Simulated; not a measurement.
# H_i (bond centre, by C) in SiC (F-43m), charge +1, part 2 of 2

Aim: the structure, spin and electronic states of H_i (bond centre, by C) in SiC (F-43m) with charge +1. The model is a cell of 54 host atoms with 1 H put in.

Plane-wave PAW DFT, r2SCAN; relaxation and single points of a defect supercell at fixed charge in a uniform background.

So far: Set-up; Geometry, r2SCAN.

**3. Levels and charges at this geometry**

Level of this step: plane-wave PAW DFT, r2SCAN; single point of a charged defect supercell on the structure relaxed with r2SCAN.

This run also reports how far each state near the gap is spread.

The input, qp1.point/input.yaml:

```yaml
crystal:
  checkpoint: "../qp1.relax.run"
  host: checkpoint
total_charge: 1
basis:
  ecutwfc: 500
  xc_grid: 2
hamiltonian:
  xc: r2scan
kpoints:
  mp_grid: { grid: [2, 2, 2], shift: [0.5, 0.5, 0.5] }
scf:
  occupations: { method: fixed }
  max_iter: 60
output:
  forces: true
  eigenvalues: true
  charged_corrections:
    epsilon: 7.01
    static_epsilon: 10.34
    defect_position: [0.375, 0.375, 0.541667]
  eigenstates: { localisation: true }
  populations: true
  band_densities: [{ bands: [v1, v1] }, { bands: [c1, c1] }]
  write_density: true
  write_potential: true
  volumetric_format: npy
  elf: true
checkpoint:
  read: "../qp1.relax.run"
  write: "../qp1.point.run"
  compress: false
  write_wavefunctions: false
  write_every: 100000
```

Started as:

```console
$ dft run input.yaml --threads 4 --pin off --max-ram 7536MiB --backend cpu --events-out ev --progress --plain --runs-dir out
```

Numbers of over 12 decimals in the logs are rounded to 6 here.

Log:

```text
[...]
crystal.checkpoint: the structure is that of <dir>, a `relax` run, at its step 12: its result, under r2scan at a charge of 1 e; 55 atoms read, 0 with a starting moment; crystal.structure_sha256 for this input is
[...]
Crystal: 55 atoms, lattice volume = 558.130 Å³
Basis set: ecut = 500 eV, 14163 PW (Γ), exchange–correlation on 144×144×144 points (8 copies of the dense FFT grid, shifted against one another)
Bands: 163, of which v1, the nominal top of the filled ones, is band 108 counted from 1 (107 counted from 0)
Symmetry: 1 space group operations
[...]
k-points: 4 of 8 (time reversal used)
[...]
SCF iter   1: F=—  HF=-24090.529311 eV  |F-HF|=—  |Δ(HF+E_count)|=         —  Δρ=1.95e-6  dr2=1.62e-8  dr2_τ=4.68e-10  ethr=2.37e-11  ⟨swp⟩=3.0  Hψ=1526  notcnv=0
[...]
SCF iter   2: F=-24090.529311 eV  HF=-24090.529311 eV  |F-HF|=4.79e-9  |Δ(HF+E_count)|=   7.70e-9  Δρ=1.24e-6  dr2=6.64e-9  dr2_τ=1.07e-10  ethr=7.48e-12  ⟨swp⟩=7.0  Hψ=3059  notcnv=0
SCF 1 converged in 2 iterations: F = -24090.529311 eV  dr2 = 6.64e-9
[...]
SCF converged after 2 iterations
Free energy (F): -24090.529311 eV
[...]
Internal energy: -24090.529311 eV  (E = F + TS)
E sigma→0 (E₀):  -24090.529311 eV
Fermi energy:    9.296772 eV
[...]
--- Forces (eV/Å), atoms counted from 1 ---
  atom   1  Si    -0.00110930    -0.00234803     0.00043767
  atom   2  C      0.00353054     0.00119268    -0.00157457
  [... 9 atoms left out ...]
  atom  12  C      0.00030662     0.00312490     0.00310142
  [... 11 atoms left out ...]
  atom  24  C      0.00615075     0.00657557    -0.00341474
  [... 2 atoms left out ...]
  atom  27  Si     0.00111897     0.00439878    -0.01169321
  atom  28  C      0.00099397    -0.00009903     0.00832641
  atom  29  Si    -0.00842435    -0.00224940    -0.00848360
  atom  30  C      0.00110323     0.00424156     0.00486103
  [... 2 atoms left out ...]
  atom  33  Si     0.00085811     0.00208758    -0.00140917
  [... 6 atoms left out ...]
  atom  40  C     -0.00170745     0.00315200    -0.00229377
  [... 4 atoms left out ...]
  atom  45  Si     0.00279276     0.00193561    -0.00989888
  [... 9 atoms left out ...]
  atom  55  H      0.00268971    -0.01556807     0.01169645
  max |Σ_I F_I| component: 1.42e-2 eV/Å
--- Charged-cell corrections in eV (Makov–Payne, q = +1.000 e, ε = 7.010 of the electrons, 10.340 with the ions) ---
[...]
E_corr1          = +0.360301  (monopole, q²α_M/2εL)
  F Makov-Payne    = n/a  (the rows are of the electrons' constant alone; dft place-levels tells what screens the charge)
[...]
--- Band table (eV) ---
[...]
[... further k-points left out ...]
--- Löwdin populations: 55 sites ---
  site symbol       q [e]
     0     Si      2.8837
     1      C      5.0126
  [... 9 atoms left out ...]
    11      C      5.0160
  [... 11 atoms left out ...]
    23      C      5.0130
  [... 2 atoms left out ...]
    26     Si      2.8541
    27      C      4.9708
    28     Si      2.8492
    29      C      5.0166
  [... 2 atoms left out ...]
    32     Si      2.8471
  [... 6 atoms left out ...]
    39      C      5.0146
  [... 4 atoms left out ...]
    44     Si      2.8725
  [... 9 atoms left out ...]
    54      H      0.7204
  spilling = 0.010243 (of n_electrons = 216.000000)
--- Band densities, each state counted as filled ---
  window                                       electrons  max residual (eV)  cut levels
  bands: [v1, v1]                               2.000000             3.3e-9           0
  bands: [c1, c1]                               2.000000             1.6e-5           0
```

Wall time 26 s (4 threads of Arm Neoverse V1, shared host); peak memory 2.4 GiB.

From eigenstates.tsv, first k-point; energies on the run's zero. The participation number counts the atoms that a state is spread over, of 55; bands count from 0.

| spin | band | energy (eV) | occupation | participation | largest share on | share |
| --- | --- | --- | --- | --- | --- | --- |
| both | 102 | 8.556 | 2.00 | 38.4 | C44 | 0.04 |
| both | 103 | 8.656 | 2.00 | 39.8 | C2 | 0.05 |
| both | 104 | 8.741 | 2.00 | 41.3 | C42 | 0.04 |
| both | 105 | 8.763 | 2.00 | 42.7 | C2 | 0.04 |
| both | 106 | 9.271 | 2.00 | 38.2 | C50 | 0.04 |
| both | 107 | 9.297 | 2.00 | 39.8 | C20 | 0.04 |
| both | 108 | 12.169 | 0.00 | 48.6 | Si29 | 0.04 |
| both | 109 | 12.237 | 0.00 | 49.8 | Si33 | 0.04 |
| both | 110 | 12.274 | 0.00 | 50.7 | Si33 | 0.03 |
| both | 111 | 12.839 | 0.00 | 41.4 | Si33 | 0.06 |
| both | 112 | 12.975 | 0.00 | 51.3 | Si29 | 0.03 |

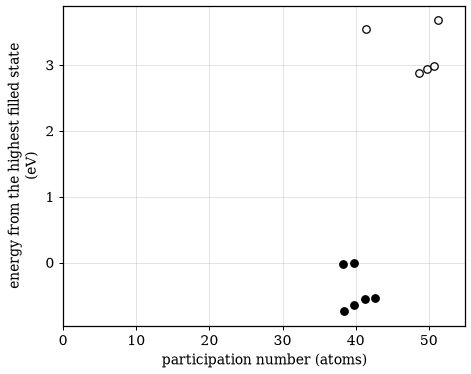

States next to the filling edge at the first k-point: energy against spread. Filled marks are occupied, open marks empty.

Under r2SCAN at the first k-point of a 2×2×2 shifted mesh, the highest filled state is spread over 40 of 55 atoms, and the lowest empty one, 2.87 eV above it, is spread over 49 of 55 atoms.

Löwdin populations of the atoms near the centre, and their excess over far atoms of the same element, which can also hold differences between inequivalent host sites (the log counts sites from 0):

| atom | distance from the centre (Å) | electrons | excess |
| --- | --- | --- | --- |
| C28 | 0.94 | 4.971 | -0.042 |
| Si29 | 1.08 | 2.849 | -0.034 |
| H55 | 1.10 | 0.720 | - |
| C24 | 2.36 | 5.013 | 0.000 |
| C12 | 2.39 | 5.016 | 0.003 |
| Si33 | 2.40 | 2.847 | -0.036 |
| C30 | 2.41 | 5.017 | 0.003 |
| Si45 | 2.44 | 2.873 | -0.011 |

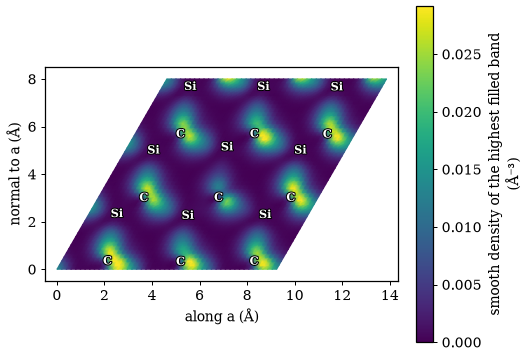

Smooth density of the highest filled band in the ac plane at fractional y = 0.375, through the centre, with atoms of Si and C within 0.45 Å of it.

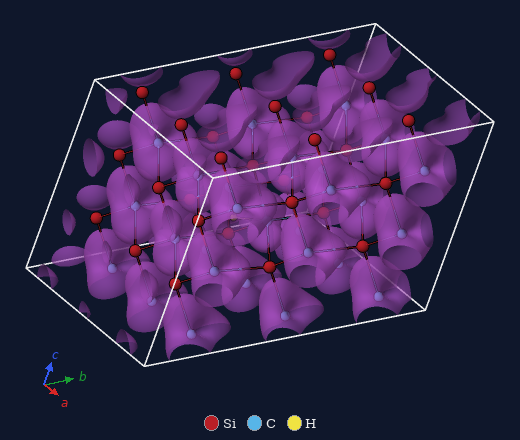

Surface of smooth density of the highest filled band = 0.0059 Å⁻³, which holds about 70 % of the integral of its size.

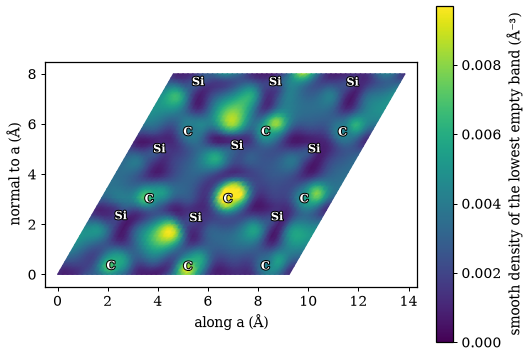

Smooth density of the lowest empty band in the ac plane at fractional y = 0.375, through the centre, with atoms of Si and C within 0.45 Å of it.

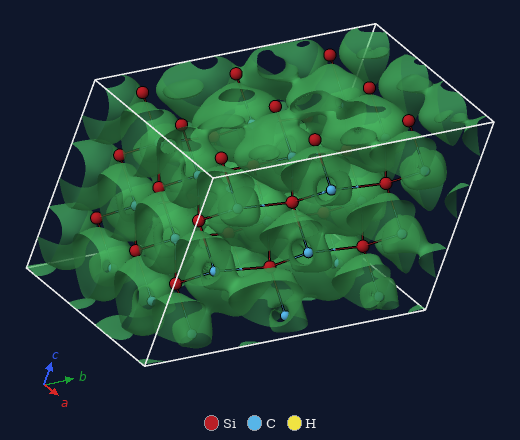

Surface of smooth density of the lowest empty band = 0.0036 Å⁻³, which holds about 70 % of the integral of its size.

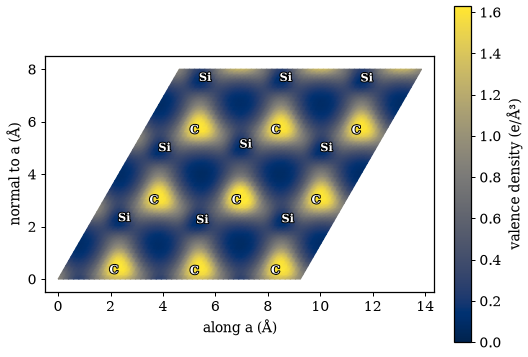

Valence density in the ac plane at fractional y = 0.375, through the centre, with atoms of Si and C within 0.45 Å of it. It is the smooth field of the valence electrons, not physical close to the nuclei.

From the caveats of place-levels on the r2SCAN run of this state at a 2×2×2 shifted mesh, each cut to its opening words:

- charge +1: it parts from the run at its places by a charge that spreads by about 3.4 Å along one vector (1.3 Å or more is wide), by its potential at epsilon 7.01, taken [...]

**4. Outcome**

```
charge                                                                 : +1
total moment                                                           : none, the run has no spin polarisation
energy gained in the first finished relaxation of this state as set up : 8.19 eV, from the start as set up
largest displacement from the places given at the start                : 1.10 Å
neighbours of H55                                                      : C 1.11, Si 1.84, Si 1.90, C 2.14, Si 2.16, C 2.20 Å
highest filled state at the first k-point                              : spread over 40 of 55 atoms
lowest empty state at the first k-point                                : 2.87 eV above it, spread over 49 of 55 atoms
```

What this shows: At charge +1 the cell relaxes by 8.19 eV from its start (a figure that depends in part on that start) in its first finished relaxation; after the last one (r2SCAN) atoms stand up to 1.10 Å from the places given at the start; at the first k-point the highest filled state is spread over 40 of 55 atoms and the lowest empty one lies 2.87 eV above it. place-levels (r2SCAN) holds charge +1 at 0 μB, and puts (+1/0) at 1.87 eV above the valence top, with a gap of 1.71 eV. The energy fell by 8.190 eV from the randomly displaced start; against the sites as typed, H55 ends farthest off, by 1.10 Å, once the mean shift is taken out. H55 ends 1.10 Å from where it was put, so the defect's name tells the start alone. Against a neutral run at the same places, place-levels reads the difference in charge as wide (3.39 Å where it is widest against the cell, wide from 1.31 Å); the carrier so read can be that of either run. Keep in mind: r2SCAN makes the gap too small and tends to spread out bound carriers.

[Logs are printed without paths, hosts, clocks, repeated set-up lines and the standing remarks that a program may print on its own settings, such as how far it seeks lower states.]

[Hosts, paths, dates, database ids (printed as entryN), source tags and the programs' standing remarks are cut or masked in the printed files.]

[A defect's name tells the site on which it was built; relaxed atoms can leave that site.]

[For some hosts the program warned that the k-mesh of the response run may be too coarse for force constants and the static dielectric constant; such warnings are not shown here.]
